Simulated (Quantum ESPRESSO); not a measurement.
# Collinear magnetic orders of Ba2FeReO6 with Quantum ESPRESSO

Aim: find out which collinear order of Ba2FeReO6 costs least.

Program: Quantum ESPRESSO 7.5. Level of theory: LDA; plane waves with GBRV 1.5 LDA potentials, no spin-orbit coupling. Results are calculated unless marked as measured.

### 1. The starting structure

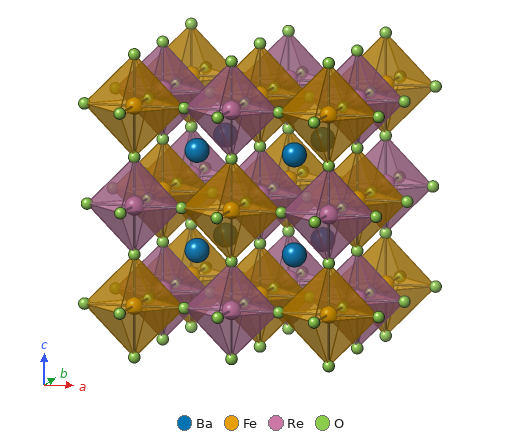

The starting structure, seen slightly off an axis (barium blue, iron orange, rhenium pink, oxygen green). This picture shows the conventional cell, with its axes. Some periodic images of atoms are drawn too.

Structure file:

```cif
data_structure
_symmetry_space_group_name_H-M 'Fm-3m'
_symmetry_Int_Tables_number 225
_cell_length_a 8.1593
_cell_length_b 8.1593
_cell_length_c 8.1593
_cell_angle_alpha 90.000
_cell_angle_beta 90.000
_cell_angle_gamma 90.000
_cell_volume 543.21
loop_
_atom_site_label
_atom_site_type_symbol
_atom_site_symmetry_multiplicity
_atom_site_Wyckoff_symbol
_atom_site_fract_x
_atom_site_fract_y
_atom_site_fract_z
_atom_site_occupancy
Ba1 Ba 8 c 0.25000 0.75000 0.75000 1
Fe1 Fe 4 a 0.00000 0.00000 0.00000 1
Re1 Re 4 b 0.50000 0.00000 0.00000 1
O1 O 24 e 0.50000 0.24314 0.00000 1
```

The cell comes from Materials Project 2023-11-01, a database of computed structures, and need not be the stable phase.

### 2. Start 1: ferro ++

The signs are those of the starting moments on the seeded atoms, the atoms that are given a moment.

Input file pw.in:

```
&CONTROL
  calculation = 'scf'
  prefix = 'pwscf'
  outdir = './tmp'
  pseudo_dir = './pseudo'
  disk_io = 'nowf'
/
&SYSTEM
  ibrav = 0
  nat = 10
  ntyp = 4
  ecutwfc = 40
  ecutrho = 280
  nbnd = 60
  occupations = 'smearing'
  smearing = 'fd'
  degauss = 0.00367493
  nspin = 2
  starting_magnetization(1) = 0
  starting_magnetization(2) = 0.25
  starting_magnetization(3) = 0.1333
  starting_magnetization(4) = 0
/
&ELECTRONS
  conv_thr = 2d-08
  electron_maxstep = 150
  mixing_beta = 0.3
/
ATOMIC_SPECIES
Ba    137.3270 ba_lda_v1.uspp.F.UPF
Fe     55.8450 fe_lda_v1.5.uspp.F.UPF
Re    186.2070 re_lda_v1.2.uspp.F.UPF
O      15.9990 o_lda_v1.2.uspp.F.UPF
CELL_PARAMETERS angstrom
   0.0000000000    4.0796711311    4.0796711311
   4.0796711311    0.0000000000    4.0796711311
   4.0796711311    4.0796711311    0.0000000000
ATOMIC_POSITIONS crystal
Ba      0.2500000000    0.2500000000    0.2500000000
Ba      0.7500000000    0.7500000000    0.7500000000
Fe      0.0000000000    0.0000000000    0.0000000000
Re      0.5000000000    0.5000000000    0.5000000000
O       0.7431390000    0.2568610000    0.7431390000
O       0.2568610000    0.7431390000    0.2568610000
O       0.2568610000    0.7431390000    0.7431390000
O       0.2568610000    0.2568610000    0.7431390000
O       0.7431390000    0.2568610000    0.2568610000
O       0.7431390000    0.7431390000    0.2568610000
K_POINTS automatic
4 4 4 0 0 0
```

Run with:

```bash
> OMP_NUM_THREADS=1 mpirun -n 4 pw.x -nk 4 -in pw.in > pw.out
```

The program printed:

```text
Program PWSCF v.7.5 starts

     Message from routine setup:
     using ibrav=0 with symmetry is DISCOURAGED, use correct ibrav instead

     K-points division:     npool     =       4
     Subspace diagonalization in iterative solution of the eigenvalue problem:

     G-vector sticks info
     --------------------
     sticks:   dense  smooth     PW     G-vecs:    dense   smooth      PW
     Sum        2287    1303    379                72377    31139    4909

     Using Slab Decomposition

     bravais-lattice index     =            0
     lattice parameter (alat)  =      10.9028  a.u.
     unit-cell volume          =     916.4358 (a.u.)^3
     number of atoms/cell      =           10
     number of atomic types    =            4
     number of electrons       =        87.00
     number of Kohn-Sham states=           60
     kinetic-energy cutoff     =      40.0000  Ry
     charge density cutoff     =     280.0000  Ry
     scf convergence threshold =      2.0E-08
     mixing beta               =       0.3000
     number of iterations used =            8  plain     mixing
     Exchange-correlation= SLA  PZ   NOGX NOGC
                           (   1   1   0   0   0   0   0)

     celldm(1)=  10.902824  celldm(2)=   0.000000  celldm(3)=   0.000000
     celldm(4)=   0.000000  celldm(5)=   0.000000  celldm(6)=   0.000000

     crystal axes: (cart. coord. in units of alat)
               a(1) = (   0.000000   0.707107   0.707107 )
               a(2) = (   0.707107   0.000000   0.707107 )
               a(3) = (   0.707107   0.707107   0.000000 )

     reciprocal axes: (cart. coord. in units 2 pi/alat)
               b(1) = ( -0.707107  0.707107  0.707107 )
               b(2) = (  0.707107 -0.707107  0.707107 )
               b(3) = (  0.707107  0.707107 -0.707107 )

     PseudoPot. # 1 for Ba read from file:
     ba_lda_v1.uspp.F.UPF
     Pseudo is Ultrasoft + core correction, Zval = 10.0
     Generated by new atomic code, or converted to UPF format
     Using radial grid of  907 points,  7 beta functions with:
                l(1) =   0
                l(2) =   0
                l(3) =   1
                l(4) =   1
                l(5) =   2
                l(6) =   2
                l(7) =   3
     Q(r) pseudized with  6 coefficients,  rinner =    1.700   1.700   1.700
                                                       1.700   1.700   1.700
                                                       1.700

     PseudoPot. # 2 for Fe read from file:
     fe_lda_v1.5.uspp.F.UPF
     Pseudo is Ultrasoft + core correction, Zval = 16.0
     Generated by new atomic code, or converted to UPF format
     Using radial grid of  861 points,  6 beta functions with:
                l(1) =   0
                l(2) =   0
                l(3) =   1
                l(4) =   1
                l(5) =   2
                l(6) =   2
     Q(r) pseudized with  8 coefficients,  rinner =    1.000   1.000   1.000
                                                       1.000   1.000

     PseudoPot. # 3 for Re read from file:
     re_lda_v1.2.uspp.F.UPF
     Pseudo is Ultrasoft + core correction, Zval = 15.0
     Generated by new atomic code, or converted to UPF format
     Using radial grid of  981 points,  8 beta functions with:
                l(1) =   0
                l(2) =   0
                l(3) =   1
                l(4) =   1
                l(5) =   2
                l(6) =   2
                l(7) =   3
                l(8) =   3
     Q(r) pseudized with  8 coefficients,  rinner =    1.150   1.150   1.150
                                                       1.150   1.150   1.150
                                                       1.150

     PseudoPot. # 4 for O  read from file:
     o_lda_v1.2.uspp.F.UPF
     Pseudo is Ultrasoft + core correction, Zval =  6.0
     Generated by new atomic code, or converted to UPF format
     Using radial grid of  737 points,  5 beta functions with:
                l(1) =   0
                l(2) =   0
                l(3) =   1
                l(4) =   1
                l(5) =   2
     Q(r) pseudized with  8 coefficients,  rinner =    0.900   0.900   0.900
                                                       0.900   0.900

     atomic species   valence    mass     pseudopotential
     Ba               10.00   137.32700     Ba( 1.00)
     Fe               16.00    55.84500     Fe( 1.00)
     Re               15.00   186.20700     Re( 1.00)
     O                 6.00    15.99900     O ( 1.00)

     Starting magnetic structure
     atomic species   magnetization
     Ba              0.000
     Fe              0.250
     Re              0.133
     O               0.000

     48 Sym. Ops., with inversion, found

   Cartesian axes

     site n.     atom                  positions (alat units)
         1        Ba     tau(   1) = (   0.3535534   0.3535534   0.3535534  )
         2        Ba     tau(   2) = (   1.0606602   1.0606602   1.0606602  )
         3        Fe     tau(   3) = (   0.0000000   0.0000000   0.0000000  )
         4        Re     tau(   4) = (   0.7071068   0.7071068   0.7071068  )
         5        O      tau(   5) = (   0.7071068   1.0509573   0.7071068  )
         6        O      tau(   6) = (   0.7071068   0.3632563   0.7071068  )
         7        O      tau(   7) = (   1.0509573   0.7071068   0.7071068  )
         8        O      tau(   8) = (   0.7071068   0.7071068   0.3632563  )
         9        O      tau(   9) = (   0.3632563   0.7071068   0.7071068  )
        10        O      tau(  10) = (   0.7071068   0.7071068   1.0509573  )

     number of k points=     8  Fermi-Dirac smearing, width (Ry)=  0.0037
                       cart. coord. in units 2pi/alat
        k(    1) = (   0.0000000   0.0000000   0.0000000), wk =   0.0156250
        k(    2) = (   0.1767767   0.1767767  -0.1767767), wk =   0.1250000
        k(    3) = (  -0.3535534  -0.3535534   0.3535534), wk =   0.0625000
        k(    4) = (   0.3535534   0.0000000   0.0000000), wk =   0.0937500
        k(    5) = (  -0.1767767  -0.5303301   0.5303301), wk =   0.3750000
        k(    6) = (   0.0000000  -0.3535534   0.3535534), wk =   0.1875000
        k(    7) = (  -0.7071068   0.0000000   0.0000000), wk =   0.0468750
        k(    8) = (  -0.7071068   0.3535534   0.0000000), wk =   0.0937500

     Dense  grid:    72377 G-vectors     FFT dimensions: (  60,  60,  60)

     Smooth grid:    31139 G-vectors     FFT dimensions: (  45,  45,  45)

     Check: negative core charge=   -0.000011
     Generating pointlists ...
     new r_m :   0.2063 (alat units)  2.2491 (a.u.) for type    1
     new r_m :   0.1498 (alat units)  1.6337 (a.u.) for type    2
     new r_m :   0.1418 (alat units)  1.5464 (a.u.) for type    3
     new r_m :   0.1418 (alat units)  1.5464 (a.u.) for type    4

     Initial potential from superposition of free atoms

     starting charge      85.4745, renormalised to      87.0000

     negative rho (up, down):  1.750E-01 1.571E-01
     Starting wfcs are   76 randomized atomic wfcs

     Self-consistent Calculation

     iteration #  1     ecut=    40.00 Ry     beta= 0.30
     Davidson diagonalization with overlap
     ethr =  1.00E-02,  avg # of iterations =  2.0

     negative rho (up, down):  1.765E-01 1.637E-01

     total energy              =    -774.24828979 Ry
     estimated scf accuracy    <       6.22900442 Ry

     total magnetization       =     3.00 Bohr mag/cell
     absolute magnetization    =     3.03 Bohr mag/cell

     iteration #  2     ecut=    40.00 Ry     beta= 0.30
     Davidson diagonalization with overlap
     ethr =  7.16E-03,  avg # of iterations =  2.2

     negative rho (up, down):  1.715E-01 1.606E-01

     total energy              =    -773.76370182 Ry
     estimated scf accuracy    <      32.60305185 Ry

     total magnetization       =     0.92 Bohr mag/cell
     absolute magnetization    =     1.01 Bohr mag/cell

     iteration #  3     ecut=    40.00 Ry     beta= 0.30
     Davidson diagonalization with overlap
     ethr =  7.16E-03,  avg # of iterations =  2.1

     negative rho (up, down):  1.688E-01 1.608E-01

     total energy              =    -776.06560631 Ry
     estimated scf accuracy    <       2.54502454 Ry

     total magnetization       =     2.78 Bohr mag/cell
     absolute magnetization    =     2.84 Bohr mag/cell

     [... further iterations left out ...]

     iteration # 16     ecut=    40.00 Ry     beta= 0.30
     Davidson diagonalization with overlap
     ethr =  6.04E-10,  avg # of iterations =  2.9

     negative rho (up, down):  1.694E-01 1.547E-01

     total energy              =    -776.18169624 Ry
     estimated scf accuracy    <       0.00000015 Ry

     total magnetization       =     3.04 Bohr mag/cell
     absolute magnetization    =     4.85 Bohr mag/cell

     iteration # 17     ecut=    40.00 Ry     beta= 0.30
     Davidson diagonalization with overlap
     ethr =  1.78E-10,  avg # of iterations =  2.5

     negative rho (up, down):  1.694E-01 1.548E-01

     total energy              =    -776.18169633 Ry
     estimated scf accuracy    <       0.00000009 Ry

     total magnetization       =     3.04 Bohr mag/cell
     absolute magnetization    =     4.85 Bohr mag/cell

     iteration # 18     ecut=    40.00 Ry     beta= 0.30
     Davidson diagonalization with overlap
     ethr =  9.96E-11,  avg # of iterations =  1.4

     negative rho (up, down):  1.694E-01 1.547E-01

     total energy              =    -776.18169635 Ry
     estimated scf accuracy    <       0.00000005 Ry

     total magnetization       =     3.04 Bohr mag/cell
     absolute magnetization    =     4.85 Bohr mag/cell

     iteration # 19     ecut=    40.00 Ry     beta= 0.30
     Davidson diagonalization with overlap
     ethr =  5.46E-11,  avg # of iterations =  2.0

     negative rho (up, down):  1.694E-01 1.547E-01

     Magnetic moment per site  (integrated on atomic sphere of radius R)
     atom   1 (R=0.206)  charge=  6.9584  magn= -0.0089
     atom   2 (R=0.206)  charge=  6.9584  magn= -0.0089
     atom   3 (R=0.150)  charge= 13.3433  magn=  3.4682
     atom   4 (R=0.142)  charge=  9.5222  magn= -0.4768
     atom   5 (R=0.142)  charge=  5.4000  magn=  0.0361
     atom   6 (R=0.142)  charge=  5.4000  magn=  0.0361
     atom   7 (R=0.142)  charge=  5.4000  magn=  0.0361
     atom   8 (R=0.142)  charge=  5.4000  magn=  0.0361
     atom   9 (R=0.142)  charge=  5.4000  magn=  0.0361
     atom  10 (R=0.142)  charge=  5.4000  magn=  0.0361

     End of self-consistent calculation

     [... lines left out ...]
     the Fermi energy is    12.1783 ev

!    total energy              =    -776.18169637 Ry
     estimated scf accuracy    <          4.9E-10 Ry
     smearing contrib. (-TS)   =      -0.00140523 Ry
     internal energy E=F+TS    =    -776.18029114 Ry

     The total energy is F=E-TS. E is the sum of the following terms:
     one-electron contribution =    -300.56090948 Ry
     hartree contribution      =     199.31601876 Ry
     xc contribution           =    -179.75676989 Ry
     ewald contribution        =    -495.17863053 Ry

     total magnetization       =     3.04 Bohr mag/cell
     absolute magnetization    =     4.85 Bohr mag/cell

     convergence has been achieved in  19 iterations

=------------------------------------------------------------------------------=
   JOB DONE.
=------------------------------------------------------------------------------=
```

Wall time 65 s (4 MPI ranks of Arm Neoverse V1, shared host); peak memory 1.2 GiB; 4.3 min of CPU time.

Spin moment in the atom's sphere by atom:

```tsv
atom	spin moment in the atom's sphere (μB)
Ba1	-0.01
Ba2	-0.01
Fe3	3.47
Re4	-0.48
O5	0.04
O6	0.04
O7	0.04
O8	0.04
O9	0.04
O10	0.04
```

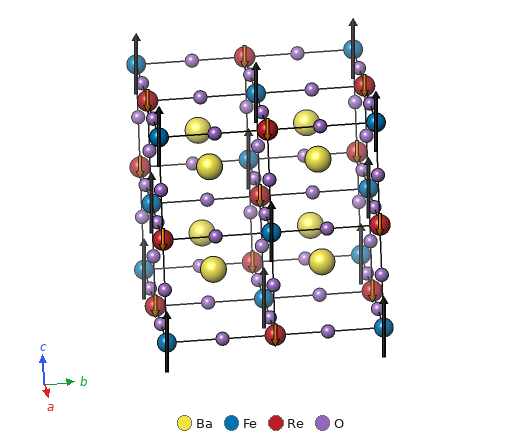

Spin moment in the atom's sphere as arrows, the longest 3.47 μB. Up and down stand for the sign. Arrows give size and sign along the axis of quantisation, drawn up and down the page. Each arrow also spans its atom, so small moments look longer than they are. The two directions have two colours. Some periodic images of atoms are drawn too.

Numbers from this step:

- smearing term TS: 0.01912 eV
- magnetization: 3.042 μB
- absolute magnetization: 4.849 μB
- final state: ferrimagnetic

The typed signs were not kept.

(Continued in part 2 of 2.)

[Logs and program files are shortened in this print: banners, set-up blocks, solver, clock and traceback lines can be left out without a mark of their own.]

[Logs are printed without paths, hosts, clocks, repeated set-up lines and the standing remarks that a program may print on its own settings, such as how far it seeks lower states.]

[Hosts, paths, dates, database ids (printed as entryN), source tags and the programs' standing remarks are cut or masked in the printed files.]

[Where a cell is said to come from a database of computed structures, the database is the Materials Project.]
